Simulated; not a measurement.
## Single-point calculation, with input and output: Re

The run: single-point calculation of Re (Fm-3m, 1 atom in the cell). Method and program: DFT, PBE, plane waves, PAW, Ueff = 2 eV on Re d, no spin polarisation.

The structure derives from an entry of the Crystallography Open Database.

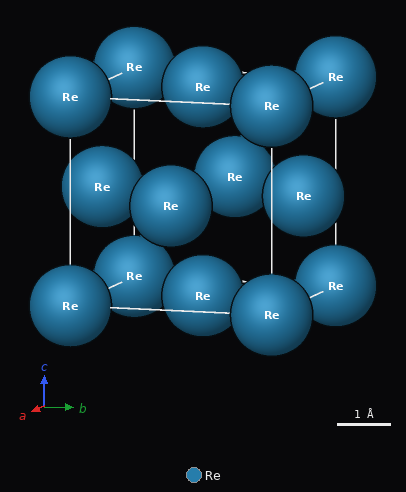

Figure 1. The structure as given in the input (spheres-only view of the cell 4 times as large as that of the calculation, set on its symmetry axes, seen slightly off an axis).

### The input
```yaml
crystal:
  lattice:
    - [0.0, 2.0209191678, 2.0209191678]
    - [2.0209191678, 0.0, 2.0209191678]
    - [2.0209191678, 2.0209191678, 0.0]
  atoms:
    - { symbol: Re, position: [0.0, 0.0, 0.0] }
basis:
  ecutwfc: 420
kpoints:
  mp_grid: { grid: [18, 18, 18] }
hamiltonian:
  xc: pbe
  hubbard: { sites: [{ species: Re, l: d, u_eff: 2.0 }], double_counting: fll }
scf:
  occupations: { method: gaussian, width: 0.1 }
output:
  forces: true
  eigenvalues: true
  stress: true
```

Command:
```bash
dft run input.yaml --threads 1 --pin off --max-ram 2560MiB --backend cpu --events-out ev --progress --plain --runs-dir out
```

### What the program printed
```
Re: projections on atomic orbitals take those of the free atom [Kr 4d10 4f14] 5s2 5p6 5d5 6s2, of charge +0.00 (hamiltonian.pseudopotentials.projection_atoms); the dataset's partial waves leave at most 7.1e-5 of an orbital's norm unspanned inside its sphere
Engine: dft, aarch64-unknown-linux-gnu
Pseudopotentials: kind: paw
Pseudopotential: Re, paw, valence charge 15, recommended cutoff 420 eV (normal), Re.paw
Functional definition: PBE
  parameter kappa = 0.804
  parameter beta = 0.06672455060314922
  exchange = pbe_x(kappa = kappa, mu = beta*pi^2/3)
  correlation = pbe_c(beta = beta)
Crystal: 1 atoms, lattice volume = 16.507 Å³
Basis set: ecut = 420 eV, 331 PW (Γ), exchange–correlation on 40×40×40 points (8 copies of the dense FFT grid, shifted against one another)
Bands: 12, of which v1, the nominal top of the filled ones, is band 8 counted from 1 (7 counted from 0)
Symmetry: 48 space group operations
Space group: Fm-3m (ITA 225), of the structure as read, at distance tolerance 2.5e-5 Å
k-points: 195 of 5832
Non-local potential: Re, projectors of the file, l = 0: 3, l = 1: 2, l = 2: 2, l = 3: 1
PAW form: soft (Blöchl's): semilocal exchange-correlation on the pseudo side does not see the compensation charge
PAW one-centre angular grid: Re, 590 points (default); XC on 64 Gauss nodes
Initial density: superposition of atomic densities (chi_scale 0.1, normalization cell)
Initial wavefunctions: pseudopotential atomic-orbital guess
Functional: x = pbe(κ = 0.804, μ = 0.2195149727645171), c = pbe(β = 0.06672455060314922)
SCF iter   1: F=—  HF=-10865.599018 eV  |F-HF|=—  |Δ(HF+E_count)|=         —  Δρ=6.16e-2  dr2=6.31e-1  ethr=3.10e-3  ⟨swp⟩=5.0  Hψ=11685  notcnv=0
preconditioner: auto → none  [metal: Δε(μ)=0.005 eV  Ē_g=10.319 eV  σ=0.100 eV  W_gap=0.03  n_scr=0 (ndim 8)  ℏωp=24.2 eV  f_vac=0.000  D(μ)=0.88/eV (n_scr^D=8)]
SCF iter   2: F=—  HF=-10865.444183 eV  |F-HF|=—  |Δ(HF+E_count)|=   1.55e-1  Δρ=1.88e-2  dr2=2.16e-2  ethr=3.10e-3  ⟨swp⟩=2.9  Hψ=5841  notcnv=0  defer=65
SCF iter   3: F=—  HF=-10865.466676 eV  |F-HF|=—  |Δ(HF+E_count)|=   2.25e-2  Δρ=7.55e-3  dr2=3.04e-3  ethr=1.44e-4  ⟨swp⟩=1.0  Hψ=2275  notcnv=0  defer=65
SCF iter   4: F=—  HF=-10865.472234 eV  |F-HF|=—  |Δ(HF+E_count)|=   5.56e-3  Δρ=1.08e-3  dr2=4.55e-5  ethr=2.03e-5  ⟨swp⟩=1.0  Hψ=2287  notcnv=0  defer=65
SCF iter   5: F=—  HF=-10865.472321 eV  |F-HF|=—  |Δ(HF+E_count)|=   8.71e-5  Δρ=7.69e-5  dr2=2.88e-7  ethr=3.04e-7  ⟨swp⟩=1.7  Hψ=3000  notcnv=0  defer=65
SCF iter   6: F=-10865.472322 eV  HF=-10865.472322 eV  |F-HF|=2.98e-10  |Δ(HF+E_count)|=   6.15e-7  Δρ=3.32e-6  dr2=1.05e-9  ethr=6.67e-10  ⟨swp⟩=6.0  Hψ=10598  notcnv=0
SCF 1 converged in 6 iterations: F = -10865.472322 eV  dr2 = 1.05e-9
  greatest PAW one-centre occupation: 1.000 electrons in one spin orbital (limit 2), on the Re atom at site 0 (counted from 0), in its partial waves of l = 0
SCF converged after 6 iterations
Free energy (F): -10865.472322 eV
Harris-Foulkes:  -10865.472322 eV  (|F-HF|=2.98e-10)
Internal energy: -10865.467192 eV  (E = F + TS)
E sigma→0 (E₀):  -10865.469757 eV
Entropy (-TS):   -0.005130 eV (-5.130 meV/atom)
Fermi energy:    21.063150 eV
--- Per-component energies (eV) ---
  E_band       = -115.793609
  E_kinetic    = 535.051733
  E_local      = -852.947624  (includes V_loc(G=0)·N_el)
  E_nonlocal   = 48.897534
  E_hartree    = 299.257982
  E_xc         = -401.795929
  E_vxc        = -301.237992  (∫ρ·V_xc dr)
  E_hubbard    = 2.389451  (on-site DFT+U / exact-exchange correction)
  E_vhub       = -1.125504  (the Hubbard potential's part of the band-sum identity)
  E_paw        = -8658.717412  (= ΣΔE_a)
  E_vpaw       = -142.947316  (= ΣTr[D̂ρ^β])
  E_aug_tail   = -0.000064  (compensation charges beyond the density's cutoff)
  E_ewald      = -1837.602863
  E_smearing   = -0.005130  (= −TS)
  E_closure    = 0.000000  (closes the sum)
  Σ components = -10865.472322   (vs F -10865.472322, Δ=0.00e0)
--- Forces (eV/Å), atoms counted from 1 ---
  atom   1  Re     0.00000000     0.00000000    -0.00000000
  max |Σ_I F_I| component: 9.45e-32 eV/Å
--- Stress (GPa, compression-positive) ---
      -28.525477      -0.000000       0.000000
       -0.000000     -28.525477       0.000000
        0.000000       0.000000     -28.525477
  P = ⅓ Tr σ = -28.5255 GPa (-285.255 kbar)
--- Band table (eV; the first three rows and the last of 195) ---
  k-point 0: bands = ["-58.8889", "-20.3146", "-20.3146", "-20.3146", "11.8373", "19.3181", "19.3181", "19.3181", "22.2277", "22.2277", "34.2061", "39.1634"]
  k-point 1: bands = ["-58.8868", "-20.3407", "-20.3181", "-20.3181", "11.9650", "19.2337", "19.3764", "19.3764", "22.1826", "22.1826", "34.4460", "38.5536"]
  k-point 2: bands = ["-58.8809", "-20.4151", "-20.3281", "-20.3281", "12.3348", "19.0151", "19.5305", "19.5305", "22.0803", "22.0803", "35.1004", "37.3592"]
  k-point 194: bands = ["-58.7971", "-20.8994", "-20.8174", "-20.6259", "16.7814", "17.6523", "18.6247", "21.4467", "24.7891", "29.9062", "30.1554", "31.1508"]
Occupation matrices written to [file]
```

### Summary

| quantity | value |
| --- | --- |
| outcome | converged |
| space group (tolerance 0.01 Å) | Fm-3m (225) |
| electrons treated | 15 |
| free energy | −10865.4723 eV |
| Fermi energy | 21.063 eV |
| gap on the k-point mesh | none (metallic) |
| pressure | −28.53 GPa |
| largest force (length of the vector) | under 0.001 eV/Å |
| hardware | 1 thread of Arm Neoverse V1, 24 GiB of memory available, shared host |
| wall time | 4.2 s |
| peak memory | 0.3 GiB |

Settings chosen away from the usual ones: hamiltonian.hubbard set to {"sites": [{"species": "Re", "l": "d", "u_eff": 2.0}], "double_counting": "fll"}. Spin–orbit coupling is left out, which matters for Re. The cell is under a tension of 29 GPa at this level, so it is not at its equilibrium volume.
